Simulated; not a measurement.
## LaMnSbO: parallel and opposed starts

Does LaMnSbO prefer parallel or opposed moments?

Method: LDA; plane-wave spin-polarised DFT, collinear, default PAW files, self-consistent single point.

## (1) Starting point

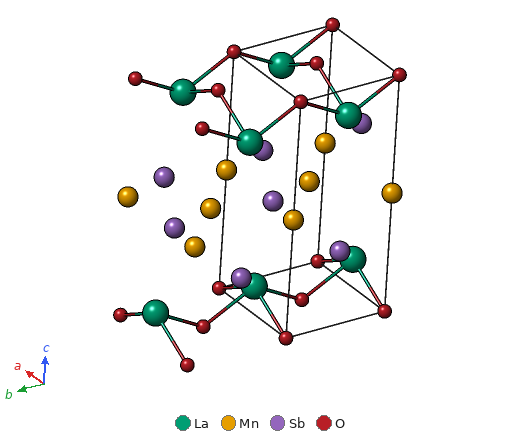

The cell as given, from a free direction (lanthanum teal, manganese orange, antimony purple, oxygen red). 1×2×1 cells are drawn. Some periodic images of atoms are drawn too.

## (2) Order 1, typed as ferro ++

The first start has every moment pointing the same way.

File input.yaml:

```yaml
crystal:
  lattice:
    - [4.320066, 0.0, 0.0]
    - [0.0, 4.320066, 0.0]
    - [0.0, 0.0, 9.729454]
  atoms:
    - { symbol: La, position: [0.0, 0.5, 0.885753] }
    - { symbol: La, position: [0.5, 0.0, 0.114247] }
    - { symbol: Mn, position: [0.0, 0.0, 0.5], spin: 3.5 }
    - { symbol: Mn, position: [0.5, 0.5, 0.5], spin: 3.5 }
    - { symbol: Sb, position: [0.5, 0.0, 0.688779] }
    - { symbol: Sb, position: [0.0, 0.5, 0.311221] }
    - { symbol: O, position: [0.5, 0.5, 0.0] }
    - { symbol: O, position: [0.0, 0.0, 0.0] }
magnetization:
  spin_polarized: true
kpoints:
  mp_grid: { grid: [10, 10, 4] }
hamiltonian:
  xc: lda
scf:
  occupations: { method: fermi_dirac, width: 0.05 }
  lower_state_search: "off"
checkpoint:
  write: ground.run
  compress: false
  write_wavefunctions: false
  write_every: 100000
```

Run with:

```console
dft run input.yaml --threads 4 --pin off --max-ram 8192MiB --backend cpu --events-out ev --progress --plain --runs-dir out
```

Numbers of over 12 decimals in the logs are rounded to 6 here.

The program printed:

```text
Engine: dft, aarch64-unknown-linux-gnu
Pseudopotentials: kind: paw
Pseudopotential: La, paw, valence charge 11, recommended cutoff 420 eV (normal), La.paw
Pseudopotential: Mn, paw, valence charge 15, recommended cutoff 420 eV (normal), Mn.paw
Pseudopotential: Sb, paw, valence charge 15, recommended cutoff 420 eV (normal), Sb.paw
Pseudopotential: O, paw, valence charge 6, recommended cutoff 420 eV (normal), O.paw
Functional definition: SPW92
  exchange = slater_x
  correlation = pw_c
Crystal: 8 atoms, lattice volume = 181.581 Å³
Basis set: ecut = 420 eV, 3529 PW (Γ)
Bands: 61, of which v1, the nominal top of the filled ones, is band 47 counted from 1 (46 counted from 0)
Symmetry: 16 space group operations
Space group: P4/nmm (ITA 129), of the structure as read, at distance tolerance 5.7e-5 Å
Magnetic group: BNS 129.411 (UNI 1071), of the structure as read, at distance tolerance 5.7e-5 Å
k-points: 63 of 400
Non-local potential: La, projectors of the file, l = 0: 3, l = 1: 2, l = 2: 2, l = 3: 3
Non-local potential: Mn, projectors of the file, l = 0: 3, l = 1: 2, l = 2: 3, l = 3: 1
Non-local potential: Sb, projectors of the file, l = 0: 2, l = 1: 2, l = 2: 2, l = 3: 2
Non-local potential: O, projectors of the file, l = 0: 2, l = 1: 2, l = 2: 1
PAW form: soft (Blöchl's): semilocal exchange-correlation on the pseudo side does not see the compensation charge
PAW frozen core: La, regenerated for the run's functional, and the local potential with it (the file was generated under x = pbe(κ = 0.804, μ = 0.219515), c = pbe(β = 0.066725))
PAW frozen core: Mn, regenerated for the run's functional, and the local potential with it (the file was generated under x = pbe(κ = 0.804, μ = 0.219515), c = pbe(β = 0.066725))
PAW frozen core: Sb, regenerated for the run's functional, and the local potential with it (the file was generated under x = pbe(κ = 0.804, μ = 0.219515), c = pbe(β = 0.066725))
PAW frozen core: O, regenerated for the run's functional, and the local potential with it (the file was generated under x = pbe(κ = 0.804, μ = 0.219515), c = pbe(β = 0.066725))
PAW one-centre angular grid: La, 590 points (default); XC on 64 Gauss nodes
PAW one-centre angular grid: Mn, 590 points (default); XC on 64 Gauss nodes
PAW one-centre angular grid: Sb, 590 points (default); XC on 64 Gauss nodes
PAW one-centre angular grid: O, 110 points (default); XC on 64 Gauss nodes
Initial density: superposition of atomic densities (chi_scale 0.1, normalization cell, long waves 74 % of neutral atoms (reshape's long-wave potential 1.74 eV rms, cloud 2.73 Å wide))
Starting moments: Σ|m| = 7 μB on 2 of 8 sites
Initial wavefunctions: pseudopotential atomic-orbital guess
Functional: x = slater, c = lda
SCF iter   1: F=—  HF=-33642.313463 eV  |F-HF|=—  |Δ(HF+E_count)|=         —  Δρ=2.67e-1 (↑1.09e-1 ↓2.67e-1)  dr2=5.87e2  dr2_m=1.56e1  M=1.200 μB ∫|m|=1.589 μB  β_m=0.30  ethr=3.10e-3  ⟨swp⟩=7.4  Hψ=32022  notcnv=0
preconditioner: auto → Kerker (q_TF=auto, 2.445 Å⁻¹)  [metal: Δε(μ)=0.003 eV  Ē_g=8.805 eV  σ=0.050 eV  W_gap=0.01  n_scr=54 (ndim 8)  ℏωp=20.2 eV  f_vac=0.000  D(μ)=6.10/eV (n_scr^D=54)]
spin=Collinear: Kerker preconditioning applied to the charge; magnetization (m = ρ↑ − ρ↓) channel mixes plain (no charge-response kernel on spin).
SCF iter   2: F=—  HF=-33635.557777 eV  |F-HF|=—  |Δ(HF+E_count)|=    6.76e0  Δρ=1.67e-1 (↑1.67e-1 ↓7.64e-2)  dr2=9.68e1  dr2_m=3.83e0  M=4.908 μB ∫|m|=5.417 μB  β_m=0.30  ethr=3.10e-3  ⟨swp⟩=8.1  Hψ=30848  notcnv=0  defer=178
SCF iter   3: F=—  HF=-33624.621449 eV  |F-HF|=—  |Δ(HF+E_count)|=    1.09e1  Δρ=3.03e-2 (↑2.58e-2 ↓3.03e-2)  dr2=6.24e0  dr2_m=6.37e-2  M=6.787 μB ∫|m|=7.169 μB  β_m=0.30  ethr=3.10e-3  ⟨swp⟩=7.1  Hψ=26571  notcnv=0  defer=18
Mixer restart at iter 3: flushing history
spin-set hold released at iteration 3 (the charge has settled, or the pull on large starting moments outlasts its swing): the magnetisation degrees of freedom join the quasi-Newton model from the next iteration; the mixer history was flushed
SCF iter   4: F=—  HF=-33623.875272 eV  |F-HF|=—  |Δ(HF+E_count)|=   7.46e-1  Δρ=1.25e-2 (↑1.19e-2 ↓1.25e-2)  dr2=5.11e0  dr2_m=6.76e-2  M=6.642 μB ∫|m|=7.094 μB  β_m=0.35  ethr=3.10e-3  ⟨swp⟩=2.7  Hψ=12554  notcnv=0  defer=650
SCF iter   5: F=—  HF=-33623.639884 eV  |F-HF|=—  |Δ(HF+E_count)|=   2.35e-1  Δρ=1.36e-2 (↑8.77e-3 ↓1.36e-2)  dr2=2.61e0  dr2_m=1.09e-1  M=7.003 μB ∫|m|=7.399 μB  β_m=0.46  ethr=3.10e-3  ⟨swp⟩=2.4  Hψ=8299  notcnv=0  defer=648
SCF iter   6: F=—  HF=-33623.473884 eV  |F-HF|=—  |Δ(HF+E_count)|=   1.66e-1  Δρ=1.02e-2 (↑1.02e-2 ↓8.42e-3)  dr2=9.93e-1  dr2_m=1.04e-1  M=7.502 μB ∫|m|=7.840 μB  β_m=0.47  ethr=2.77e-3  ⟨swp⟩=3.5  Hψ=10523  notcnv=0  defer=634
SCF iter   7: F=—  HF=-33623.424898 eV  |F-HF|=—  |Δ(HF+E_count)|=   4.90e-2  Δρ=9.32e-3 (↑3.97e-3 ↓9.32e-3)  dr2=2.18e-1  dr2_m=6.04e-2  M=8.183 μB ∫|m|=8.429 μB  β_m=0.66  ethr=1.06e-3  ⟨swp⟩=4.3  Hψ=12573  notcnv=0  defer=610
SCF iter   8: F=—  HF=-33623.398775 eV  |F-HF|=—  |Δ(HF+E_count)|=   2.61e-2  Δρ=1.12e-3 (↑1.12e-3 ↓8.36e-4)  dr2=3.83e-2  dr2_m=3.75e-4  M=8.255 μB ∫|m|=8.494 μB  β_m=0.73  ethr=2.32e-4  ⟨swp⟩=3.7  Hψ=11856  notcnv=0  defer=640
SCF iter   9: F=—  HF=-33623.393292 eV  |F-HF|=—  |Δ(HF+E_count)|=   5.48e-3  Δρ=1.31e-3 (↑4.54e-4 ↓1.31e-3)  dr2=1.66e-2  dr2_m=7.04e-4  M=8.285 μB ∫|m|=8.524 μB  β_m=0.86  ethr=4.07e-5  ⟨swp⟩=3.0  Hψ=9624  notcnv=0  defer=616
SCF iter  10: F=—  HF=-33623.390683 eV  |F-HF|=—  |Δ(HF+E_count)|=   2.61e-3  Δρ=2.65e-4 (↑2.65e-4 ↓2.52e-4)  dr2=2.55e-3  dr2_m=1.38e-5  M=8.274 μB ∫|m|=8.517 μB  β_m=0.90  ethr=1.76e-5  ⟨swp⟩=3.6  Hψ=10397  notcnv=0  defer=620
SCF iter  11: F=—  HF=-33623.390239 eV  |F-HF|=—  |Δ(HF+E_count)|=   4.44e-4  Δρ=1.81e-4 (↑1.81e-4 ↓1.29e-4)  dr2=1.72e-4  dr2_m=7.30e-6  M=8.281 μB ∫|m|=8.523 μB  β_m=0.95  ethr=2.71e-6  ⟨swp⟩=2.5  Hψ=11604  notcnv=0  defer=608
SCF iter  12: F=—  HF=-33623.390225 eV  |F-HF|=—  |Δ(HF+E_count)|=   1.43e-5  Δρ=9.86e-5 (↑6.55e-5 ↓9.86e-5)  dr2=6.85e-5  dr2_m=1.39e-6  M=8.290 μB ∫|m|=8.530 μB  β_m=0.83  ethr=1.83e-7  ⟨swp⟩=2.1  Hψ=12534  notcnv=0  defer=607
SCF iter  13: F=—  HF=-33623.390225 eV  |F-HF|=—  |Δ(HF+E_count)|=   9.17e-8  Δρ=3.11e-5 (↑3.11e-5 ↓2.33e-5)  dr2=4.97e-6  dr2_m=2.31e-7  M=8.288 μB ∫|m|=8.528 μB  β_m=0.77  ethr=7.29e-8  ⟨swp⟩=2.0  Hψ=9808  notcnv=0  defer=607
SCF iter  14: F=—  HF=-33623.390224 eV  |F-HF|=—  |Δ(HF+E_count)|=   8.87e-7  Δρ=1.93e-5 (↑1.00e-5 ↓1.93e-5)  dr2=2.58e-6  dr2_m=5.51e-8  M=8.288 μB ∫|m|=8.528 μB  β_m=0.88  ethr=5.29e-9  ⟨swp⟩=2.0  Hψ=11773  notcnv=0  defer=607
SCF iter  15: F=—  HF=-33623.390224 eV  |F-HF|=—  |Δ(HF+E_count)|=   2.08e-7  Δρ=6.12e-6 (↑6.12e-6 ↓5.05e-6)  dr2=2.02e-7  dr2_m=2.22e-9  M=8.288 μB ∫|m|=8.528 μB  β_m=0.78  ethr=2.74e-9  ⟨swp⟩=2.1  Hψ=8888  notcnv=0  defer=607
iter 16 met the thresholds in force, and the SCF goes on: an eigenvalue changes by 1.15 meV, over its tolerance of 0.50 meV (output.eigenvalues, Limitations)
SCF iter  16: F=-33623.390224 eV  HF=-33623.390224 eV  |F-HF|=5.78e-8  |Δ(HF+E_count)|=   3.84e-8  Δρ=3.04e-6 (↑3.04e-6 ↓2.76e-6)  dr2=7.17e-8  dr2_m=4.32e-10  M=8.288 μB ∫|m|=8.528 μB  β_m=0.89  ethr=1.06e-10  ⟨swp⟩=12.7  Hψ=37163  notcnv=0
SCF iter  17: F=-33623.390224 eV  HF=-33623.390224 eV  |F-HF|=5.23e-9  |Δ(HF+E_count)|=   7.06e-9  Δρ=1.07e-6 (↑1.07e-6 ↓6.27e-7)  dr2=5.98e-9  dr2_m=1.08e-10  M=8.288 μB ∫|m|=8.528 μB  ethr=7.63e-11  ⟨swp⟩=1.0  Hψ=16145  notcnv=0
SCF 1 converged in 17 iterations: F = -33623.390224 eV  dr2 = 5.98e-9
  greatest PAW one-centre occupation: 1.003 electrons in one spin orbital (limit 2), on the Mn atom at site 3 (counted from 0), in its partial waves of l = 1
SCF converged after 17 iterations
an eigenvalue changed by more than its tolerance at an iteration that met the thresholds in force, so the SCF went on 1 time: the last check found none over its tolerance
Magnetization: 8.2880 μB (51.1440 up, 42.8560 down)
Absolute magnetization: 8.5354 μB (∫|ρ↑−ρ↓|, with the PAW one-centre terms)
Spin contamination: 0.2398 ħ² per cell (⟨S²⟩ above its minimum at these occupations)
Per-site moments (μB) at R_I (Å): [(0.012895, 1.002070), (0.012895, 1.002070), (3.863116, 1.169586), (3.863116, 1.169586), (-0.026394, 1.169586), (-0.026394, 1.169586), (0.00996241, 1.002070), (0.00996241, 1.002070)]
Free energy (F): -33623.390224 eV
Harris-Foulkes:  -33623.390224 eV  (|F-HF|=5.23e-9)
Internal energy: -33623.345293 eV  (E = F + TS)
E sigma→0 (E₀):  -33623.367758 eV
Entropy (-TS):   -0.044930 eV (-5.616 meV/atom)
Fermi energy:    10.212862 eV
--- Per-component energies (eV) ---
  E_band       = -1016.396795
  E_kinetic    = 1744.732073
  E_local      = -10251.257446  (includes V_loc(G=0)·N_el)
  E_nonlocal   = 1542.814033
  E_hartree    = 4361.575218
  E_xc         = -916.012284
  E_vxc        = -957.265000  (∫ρ·V_xc dr)
  E_paw        = -22134.459154  (= ΣΔE_a)
  E_vpaw       = -1818.570500  (= ΣTr[D̂ρ^β])
  E_aug_tail   = 0.004857  (compensation charges beyond the density's cutoff)
  E_ewald      = -7973.467419
  E_core_change = 2.724829  (= ΣΔE_core)
  E_smearing   = -0.044930  (= −TS)
  E_closure    = -0.000000  (closes the sum)
  Σ components = -33623.390224   (vs F -33623.390224, Δ=0.00e0)
```

Elapsed: 51 s, on 4 threads of Arm Neoverse V1, shared host; peak memory 1.2 GiB; 3.4 min of CPU time.

Site moment by atom:

```
atom  site moment (μB)
 La1              0.01
 La2              0.01
 Mn3              3.86
 Mn4              3.86
 Sb5             -0.03
 Sb6             -0.03
  O7              0.01
  O8              0.01
```

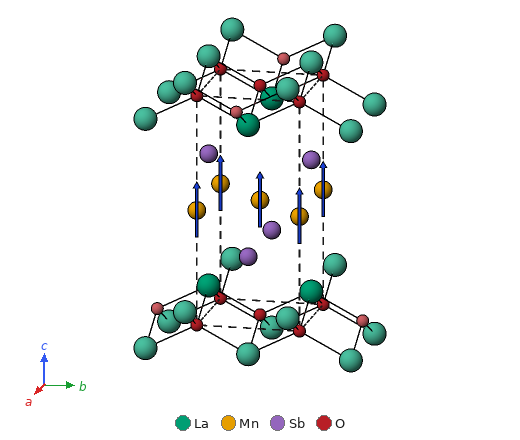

Site moment as arrows, the longest 3.86 μB. Up and down stand for the sign. Arrows give size and sign along the axis of quantisation, drawn up and down the page. Some periodic images of atoms are drawn too.

The run ends ferromagnetic, with moments up to 3.86 μB.

## (3) Start 2: antiferro +−

Now an order with opposed moments, at the same cutoff and smearing.

Edit input.yaml of step 2 so:

```diff
@@ -9,3 +9,3 @@
     - { symbol: Mn, position: [0.0, 0.0, 0.5], spin: 3.5 }
-    - { symbol: Mn, position: [0.5, 0.5, 0.5], spin: 3.5 }
+    - { symbol: Mn, position: [0.5, 0.5, 0.5], spin: -3.5 }
     - { symbol: Sb, position: [0.5, 0.0, 0.688779] }
@@ -28 +28,6 @@
   write_every: 100000
+output:
+  write_density: true
+  write_potential: true
+  elf: true
+  volumetric_format: npy
```

The program printed:

```text
[...]
Crystal: 8 atoms, lattice volume = 181.581 Å³
Basis set: ecut = 420 eV, 3529 PW (Γ)
Bands: 61, of which v1, the nominal top of the filled ones, is band 47 counted from 1 (46 counted from 0)
Symmetry: 8 space group operations
[...]
k-points: 63 of 400 (time reversal used)
[...]
Starting moments: Σ|m| = 7 μB on 2 of 8 sites
Starting magnetic order: antiferromagnet; an inversion exchanges its spin sublattices: spin-degenerate at every k-point
[...]
SCF iter   1: F=—  HF=-33642.324386 eV  |F-HF|=—  |Δ(HF+E_count)|=         —  Δρ=2.06e-1 (↑2.06e-1 ↓2.06e-1)  dr2=5.94e2  dr2_m=1.60e1  M=0.000 μB ∫|m|=1.450 μB  β_m=0.30  ethr=3.10e-3  ⟨swp⟩=7.3  Hψ=32561  notcnv=0  defer=5
[...]
SCF iter  17: F=-33623.994255 eV  HF=-33623.994255 eV  |F-HF|=2.12e-8  |Δ(HF+E_count)|=   2.44e-9  Δρ=2.09e-6 (↑2.09e-6 ↓1.95e-6)  dr2=3.55e-8  dr2_m=1.38e-10  M=-0.000 μB ∫|m|=8.326 μB  ethr=1.06e-10  ⟨swp⟩=13.3  Hψ=35640  notcnv=0
SCF 1 converged in 17 iterations: F = -33623.994255 eV  dr2 = 3.55e-8
[...]
SCF converged after 17 iterations
Magnetization: -0.0000 μB (47.0000 up, 47.0000 down)
Absolute magnetization: 8.3322 μB (∫|ρ↑−ρ↓|, with the PAW one-centre terms)
[...]
Per-site moments (μB) at R_I (Å): [(4.431790213835833e-7, 1.002070), (4.4317902150453165e-7, 1.002070), (3.827304, 1.169586), (-3.827313, 1.169586), (2.8376748860849003e-6, 1.169586), (2.8376748859554403e-6, 1.169586), (0.00707721, 1.002070), (-0.00707776, 1.002070)]
Free energy (F): -33623.994255 eV
[...]
Internal energy: -33623.992222 eV  (E = F + TS)
E sigma→0 (E₀):  -33623.993239 eV
Entropy (-TS):   -0.002033 eV (-0.254 meV/atom)
Fermi energy:    10.329029 eV
[...]
--- Band table (eV; the first three rows and the last of 126) ---
  k-point 0 ↑: bands = [... 43 lower, 9.0854, 9.8843, 10.1738, 10.1738, 10.6427, 10.8322, 11.3969, 11.9531, ... 10 higher]
  k-point 1 ↑: bands = [... 43 lower, 9.1166, 9.5896, 10.1599, 10.1599, 10.7104, 10.8215, 11.3969, 11.8349, ... 10 higher]
  k-point 2 ↑: bands = [... 43 lower, 9.1484, 9.2688, 10.1450, 10.1450, 10.7630, 10.8238, 11.3970, 11.7464, ... 10 higher]
  k-point 62 ↓: bands = [... 43 lower, 8.2134, 8.3059, 8.4863, 8.4863, 10.5921, 10.5921, 11.0613, 11.2509, ... 10 higher]
```

Run time: 86 s. Hardware: 4 threads; peak memory 1.2 GiB.

Site moment by atom:

```
atom  site moment (μB)
 La1              0.00
 La2              0.00
 Mn3              3.83
 Mn4             -3.83
 Sb5              0.00
 Sb6              0.00
  O7              0.01
  O8             -0.01
```

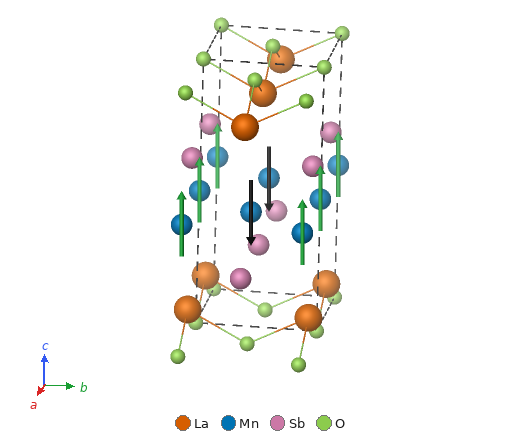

Site moment as arrows, the longest 3.83 μB. Up and down stand for the sign. Arrows give size and sign along the axis of quantisation, drawn up and down the page. The two directions have two colours. 2×1×1 cells are drawn. Some periodic images of atoms are drawn too.

The run ends antiferromagnetic, with moments up to 3.83 μB, 75.5 meV an atom below the first run in free energy.

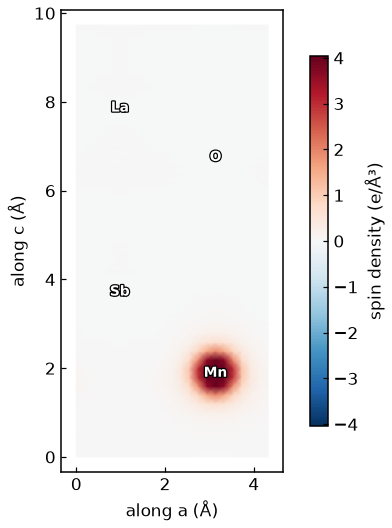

Spin density in the ac plane at fractional y = 0.000, with atoms of La and Mn and Sb and O within 0.2 Å of it. The map starts off the cell's origin, so that atoms lie inside it.

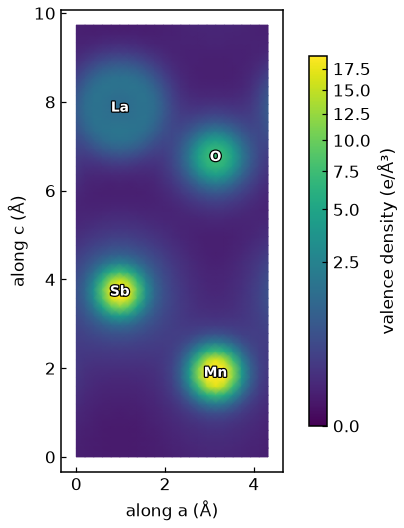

Valence density in the ac plane at fractional y = 0.000, with atoms of La and Mn and Sb and O within 0.2 Å of it. It is the smooth field of the valence electrons, not physical close to the nuclei. The map starts off the cell's origin, so that atoms lie inside it. The colour scale is stretched toward low values.

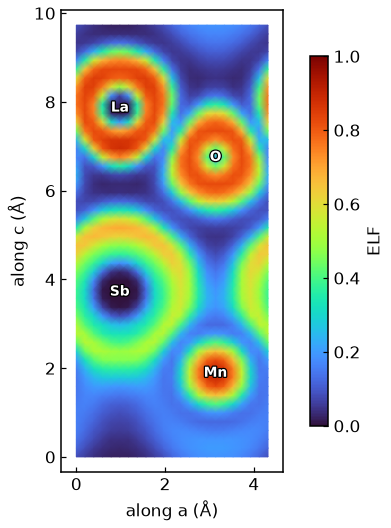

ELF in the ac plane at fractional y = 0.000, with atoms of La and Mn and Sb and O within 0.2 Å of it. It is the smooth field of the valence electrons, not physical close to the nuclei. The map starts off the cell's origin, so that atoms lie inside it.

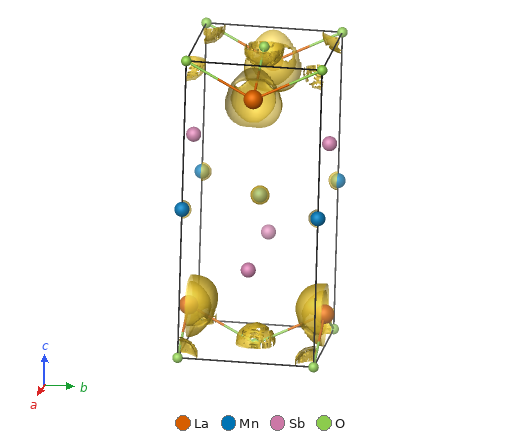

Surface of ELF = 0.82.

## (4) Order 3, typed as antiferro q=(0,1/2,0) +−+−

Wavevectors q are in fractions of the reciprocal vectors of the first cell as typed.

The cell is doubled to 16 atoms to hold this order.

File input.yaml:

```yaml
crystal:
  lattice:
    - [4.320066, 0.0, 0.0]
    - [0.0, 8.640132, 0.0]
    - [0.0, 0.0, 9.729454]
  atoms:
    - { symbol: La, position: [0.0, 0.25, 0.885753] }
    - { symbol: La, position: [0.0, 0.75, 0.885753] }
    - { symbol: La, position: [0.5, 0.0, 0.114247] }
    - { symbol: La, position: [0.5, 0.5, 0.114247] }
    - { symbol: Mn, position: [0.0, 0.0, 0.5], spin: 3.5 }
    - { symbol: Mn, position: [0.0, 0.5, 0.5], spin: -3.5 }
    - { symbol: Mn, position: [0.5, 0.25, 0.5], spin: 3.5 }
    - { symbol: Mn, position: [0.5, 0.75, 0.5], spin: -3.5 }
    - { symbol: Sb, position: [0.5, 0.0, 0.688779] }
    - { symbol: Sb, position: [0.5, 0.5, 0.688779] }
    - { symbol: Sb, position: [0.0, 0.25, 0.311221] }
    - { symbol: Sb, position: [0.0, 0.75, 0.311221] }
    - { symbol: O, position: [0.5, 0.25, 0.0] }
    - { symbol: O, position: [0.5, 0.75, 0.0] }
    - { symbol: O, position: [0.0, 0.0, 0.0] }
    - { symbol: O, position: [0.0, 0.5, 0.0] }
magnetization:
  spin_polarized: true
kpoints:
  mp_grid: { grid: [10, 5, 4] }
hamiltonian:
  xc: lda
scf:
  occupations: { method: fermi_dirac, width: 0.05 }
  lower_state_search: "off"
checkpoint:
  write: ground.run
  compress: false
  write_wavefunctions: false
  write_every: 100000
```

The program printed:

```text
[...]
Crystal: 16 atoms, lattice volume = 363.161 Å³
Basis set: ecut = 420 eV, 7107 PW (Γ)
Bands: 122, of which v1, the nominal top of the filled ones, is band 94 counted from 1 (93 counted from 0)
Symmetry: 4 space group operations
[...]
k-points: 66 of 200
[...]
Starting moments: Σ|m| = 14 μB on 4 of 16 sites
[...]
Free energy (F): -67247.534595 eV
[...]
Internal energy: -67247.478253 eV  (E = F + TS)
E sigma→0 (E₀):  -67247.506424 eV
Entropy (-TS):   -0.056342 eV (-3.521 meV/atom)
Fermi energy:    10.250265 eV
[...]
[key lines of the parts left out:]
SCF converged after 15 iterations
Magnetization: 0.0000 μB (94.0000 up, 94.0000 down)
```

Wall time 88 s (4 threads); peak memory 3.5 GiB.

(Continued in part 2 of 2.)

[Logs and program files are shortened in this print: banners, set-up blocks, solver, clock and traceback lines can be left out without a mark of their own.]

[Logs are printed without paths, hosts, clocks, repeated set-up lines and the standing remarks that a program may print on its own settings, such as how far it seeks lower states.]

[Hosts, paths, dates, database ids (printed as entryN), source tags and the programs' standing remarks are cut or masked in the printed files.]

[Where a cell is said to come from a database of computed structures, the database is the Materials Project.]
